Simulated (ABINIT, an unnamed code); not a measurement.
# AlAs (F-43m): Raman and infrared activity, part 2 of 3

Aim: Raman and infrared lines of AlAs (F-43m).

ABINIT 10.8.3; DFT LDA, scalar-relativistic, plane waves, HGH norm-conserving pseudopotentials.

So far. Step 3 (Self-consistent run for the response): The cell stands at -0.29 GPa: the relaxation ran with a smoothed cutoff and on another k mesh. Step 5 (Zone-centre response): The acoustic modes at Γ come out as far as 1.7 cm⁻¹ from zero, where they should vanish, a small numerical error; the Born charges miss their sum rule by 0.0043 e, which is good. The relaxed cell has a = 5.613 Å (conventional setting).

**6. Modes with the sum rule**

anaddb reads the merged derivatives, imposes the acoustic sum rule and charge neutrality, and adds the LO-TO term along chosen directions.

anaddb.abi reads:

```
ddb_filepath "gamma_DDB"
output_file "anaddb.abo"
outdata_prefix "anaddb"
asr 1
chneut 1
enunit 2
eivec 1
nph1l 1
qph1l 0.0 0.0 0.0 1.0
dieflag 1
nph2l 3
qph2l 
    1.0 0.0 0.0 0.0
    0.0 0.0 1.0 0.0
    1.0 1.0 1.0 0.0
nlflag 1
ramansr 1
alphon 1
prtmbm 1
```

mrgddb.in reads:

```
gamma_DDB
merged
3
dfpt_gammao_DS2_DDB
dfpt_gammao_DS3_DDB
gso_DDB
```

Command:

```bash
$ mrgddb < mrgddb.in > mrgddb.log
$ OMP_NUM_THREADS=1 anaddb anaddb.abi > anaddb.log
```

anaddb.abo, the main output file:

```text
[banners, grids, parts of the stress and lines that vanish by symmetry left out]
-outvars_anaddb: echo values of input variables ----------------------

 Flags :
[...]
Dielectric Tensor and Effective Charges
[...]
Effective charge tensors after
[...]
1          1       -0.000000001        0.000000000        0.000000000
[...]
1          2        0.000000001       -0.000000001       -0.098886142
[...]
1          3       -0.000000001       -0.098886142       -0.000000001
[...]
2          1        0.000000001       -0.000000000       -0.000000000
[...]
2          2       -0.000000001        0.000000001        0.098886142
[...]
2          3        0.000000001        0.098886142        0.000000001
[...]
Phonon wavevector (reduced coordinates) :  0.00000  0.00000  0.00000
 Phonon energies in Hartree :
[...]
Phonon energies in meV     :
-  0.000000E+00  0.000000E+00  0.000000E+00  4.432567E+01  4.432567E+01
-  4.432567E+01
 Phonon frequencies in cm-1    :
-  0.000000E+00  0.000000E+00  0.000000E+00  3.575106E+02  3.575106E+02
-  3.575106E+02
 Phonon frequencies in Thz     :
-  0.000000E+00  0.000000E+00  0.000000E+00  1.071790E+01  1.071790E+01
-  1.071790E+01
 Phonon energies in Kelvin  :
-  0.000000E+00  0.000000E+00  0.000000E+00  5.143780E+02  5.143780E+02
-  5.143780E+02
[...]
-  1  0.00000000E+00  0.00000000E+00 -2.32020408E-03
-     0.00000000E+00  0.00000000E+00  0.00000000E+00
-  2  0.00000000E+00  0.00000000E+00 -2.32020410E-03
-     0.00000000E+00  0.00000000E+00  0.00000000E+00
[...]
-  1  0.00000000E+00 -2.32020407E-03  0.00000000E+00
-     0.00000000E+00  0.00000000E+00  0.00000000E+00
-  2  0.00000000E+00 -2.32020410E-03  0.00000000E+00
-     0.00000000E+00  0.00000000E+00  0.00000000E+00
[...]
-  1  2.32020407E-03  0.00000000E+00  0.00000000E+00
-     0.00000000E+00  0.00000000E+00  0.00000000E+00
-  2  2.32020410E-03  0.00000000E+00  0.00000000E+00
-     0.00000000E+00  0.00000000E+00  0.00000000E+00
[...]
-  1  0.00000000E+00  0.00000000E+00  3.86630690E-03
-     0.00000000E+00  0.00000000E+00  0.00000000E+00
-  2  0.00000000E+00  0.00000000E+00 -1.39237447E-03
-     0.00000000E+00  0.00000000E+00  0.00000000E+00
[...]
-  1  0.00000000E+00 -3.86630690E-03  0.00000000E+00
-     0.00000000E+00  0.00000000E+00  0.00000000E+00
-  2  0.00000000E+00  1.39237447E-03  0.00000000E+00
-     0.00000000E+00  0.00000000E+00  0.00000000E+00
[...]
-  1  3.86630690E-03  0.00000000E+00  0.00000000E+00
-     0.00000000E+00  0.00000000E+00  0.00000000E+00
-  2 -1.39237447E-03  0.00000000E+00  0.00000000E+00
-     0.00000000E+00  0.00000000E+00  0.00000000E+00
[...]
-     1          0.000000    -0.000000     0.000000     0.000000
-     2          0.000000     0.000000     0.000000     0.000000
-     3         -0.000000    -0.000000    -0.000000     0.000000
-     4          0.000000     0.000000     2.740004     2.740004
-     5         -0.000000    -2.740004     0.000000     2.740004
-     6          2.740004     0.000000    -0.000000     2.740004
[...]
-   1     Real    0.0000E+00  0.0000E+00  0.0000E+00  0.0000E+00  0.0000E+00  0.0000E+00  0.0000E+00
[...]
-   2     Real    0.0000E+00  0.0000E+00  0.0000E+00  0.0000E+00  0.0000E+00  0.0000E+00  0.0000E+00
[...]
-   3     Real    0.0000E+00  0.0000E+00  0.0000E+00  0.0000E+00  0.0000E+00  0.0000E+00  0.0000E+00
[...]
-   4     Real    0.0000E+00  0.0000E+00  1.2678E-04  0.0000E+00  0.0000E+00  0.0000E+00  1.2678E-04
[...]
-   5     Real    0.0000E+00  1.2678E-04  0.0000E+00  0.0000E+00  0.0000E+00  0.0000E+00  1.2678E-04
[...]
-   6     Real    1.2678E-04  0.0000E+00  0.0000E+00  0.0000E+00  0.0000E+00  0.0000E+00  1.2678E-04
[...]
-        -0.000000000      -0.000000000      -0.000000000
-        -0.000000000       0.000000000      -0.000000000
[...]
Phonon at Gamma, with non-analyticity in the
[...]
Phonon energies in Hartree :
[...]
Phonon energies in meV     :
-  0.000000E+00  0.000000E+00  0.000000E+00  4.432567E+01  4.432567E+01
-  4.883988E+01
 Phonon frequencies in cm-1    :
-  0.000000E+00  0.000000E+00  0.000000E+00  3.575106E+02  3.575106E+02
-  3.939202E+02
 Phonon frequencies in Thz     :
-  0.000000E+00  0.000000E+00  0.000000E+00  1.071790E+01  1.071790E+01
-  1.180943E+01
 Phonon energies in Kelvin  :
-  0.000000E+00  0.000000E+00  0.000000E+00  5.143780E+02  5.143780E+02
-  5.667633E+02
[...]
-  1  0.00000000E+00  0.00000000E+00 -2.32020408E-03
[...]
-  2  0.00000000E+00  0.00000000E+00 -2.32020410E-03
[...]
Phonon at Gamma, with non-analyticity in the
[...]
Phonon energies in Hartree :
[...]
Phonon energies in meV     :
-  0.000000E+00  0.000000E+00  0.000000E+00  4.432567E+01  4.432567E+01
-  4.883988E+01
 Phonon frequencies in cm-1    :
-  0.000000E+00  0.000000E+00  0.000000E+00  3.575106E+02  3.575106E+02
-  3.939202E+02
 Phonon frequencies in Thz     :
-  0.000000E+00  0.000000E+00  0.000000E+00  1.071790E+01  1.071790E+01
-  1.180943E+01
 Phonon energies in Kelvin  :
-  0.000000E+00  0.000000E+00  0.000000E+00  5.143780E+02  5.143780E+02
-  5.667633E+02
[...]
Phonon at Gamma, with non-analyticity in the
[...]
Phonon energies in Hartree :
[...]
Phonon energies in meV     :
-  0.000000E+00  0.000000E+00  0.000000E+00  4.432567E+01  4.432567E+01
-  4.883988E+01
 Phonon frequencies in cm-1    :
-  0.000000E+00  0.000000E+00  0.000000E+00  3.575106E+02  3.575106E+02
-  3.939202E+02
 Phonon frequencies in Thz     :
-  0.000000E+00  0.000000E+00  0.000000E+00  1.071790E+01  1.071790E+01
-  1.180943E+01
 Phonon energies in Kelvin  :
-  0.000000E+00  0.000000E+00  0.000000E+00  5.143780E+02  5.143780E+02
-  5.667633E+02
[...]
-  1  0.00000000E+00 -2.32020407E-03  0.00000000E+00
[...]
-  2  0.00000000E+00 -2.32020410E-03  0.00000000E+00
[...]
-  1  2.32020407E-03  0.00000000E+00  0.00000000E+00
[...]
-  2  2.32020410E-03  0.00000000E+00  0.00000000E+00
[...]
-  1  5.69028002E-04  2.40459735E-03 -2.97362535E-03
[...]
-  2 -2.04924255E-04 -8.65968494E-04  1.07089275E-03
[...]
-  1  3.10511833E-03 -2.04535187E-03 -1.05976646E-03
[...]
-  2 -1.11824736E-03  7.36593292E-04  3.81654069E-04
[...]
-         0.000000000       0.000000000       0.000000000
-         0.000000000       0.000000000       0.000000000
[...]
-         0.000000000       0.006907416      -0.005585624
-         0.006907416      -0.000000000      -0.001321792
-        -0.005585624      -0.001321792       0.000000000
[...]
-        -0.000000000       0.002461725       0.004751135
-         0.002461725       0.000000000      -0.007212860
-         0.004751135      -0.007212860       0.000000000
[...]
Direction                     Dielectric constant
[...]
0.00000   0.00000   1.00000     11.41671991
   1.00000   1.00000   1.00000     11.41671991
-
```

Numbers from this step:

```
mean static dielectric constant      : 11.42
highest mode moved by the LO-TO term : 393.9 cm⁻¹
```

No LO-TO term; unit eigenvectors of the mass-weighted matrix, from anaddb's displacements. The modes at Γ (shares of kinetic energy by element, %):

```tsv
mode	frequency (cm⁻¹)	symmetry	Al %	As %
1	0.0	acoustic	26	74
2	0.0	acoustic	26	74
3	0.0	acoustic	26	74
4	357.5	T2	74	26
5	357.5	T2	74	26
6	357.5	T2	74	26
```

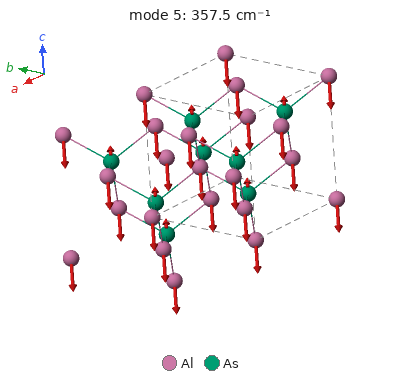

Displacement patterns of mode 5 at Γ; arrows are exaggerated. Bonds to atoms that aren't drawn are left out. 2×1×1 conventional cells are drawn. Some periodic images of atoms are drawn too.

Trace of the oscillator strength, degenerate modes summed. Infrared lines, with heights relative to the strongest:

```tsv
position (cm⁻¹)	lines merged	IR intensity, relative
358	3	100
```

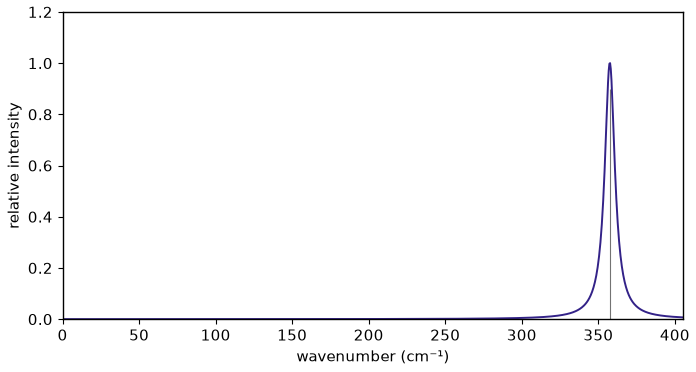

The infrared spectrum, broadened with Lorentzians of width 8 cm⁻¹; bars mark the lines.

From anaddb's Raman susceptibilities, degenerate modes summed; transverse modes, the longitudinal lines of polar modes are not listed. Lines of the Raman spectrum (strongest = 100):

```tsv
position (cm⁻¹)	lines merged	Raman activity (Å⁴/amu), powder, relative
358	3	100
```

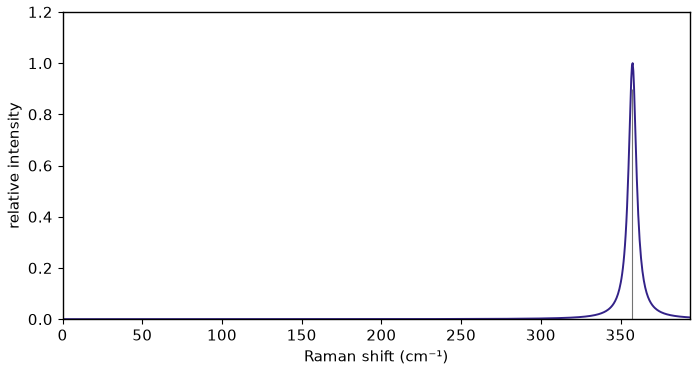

The Raman spectrum, broadened with Lorentzians of width 6 cm⁻¹; bars mark the lines.

Static dielectric tensor (ions relaxed, fixed cell):

```
11.42  0.00  0.00
 0.00 11.42  0.00
 0.00  0.00 11.42
```

Non-linear optical d (pm/V). Tensor:

```tsv
field along	xx	yy	zz	yz	xz	xy
x	0	0	0	31.94	0	0
y	0	0	0	0	31.94	0
z	0	0	0	0	0	31.94
```

The rule moves no optical mode by more than 0.1 cm⁻¹.

(Part 2 of 3 ends here.)

[Host names and launcher messages were left out of these logs when they were recorded.]

[Logs are printed without paths, hosts, clocks, repeated set-up lines and the standing remarks that a program may print on its own settings, such as how far it seeks lower states.]

[Hosts, paths, dates, database ids (printed as entryN), source tags and the programs' standing remarks are cut or masked in the printed files.]
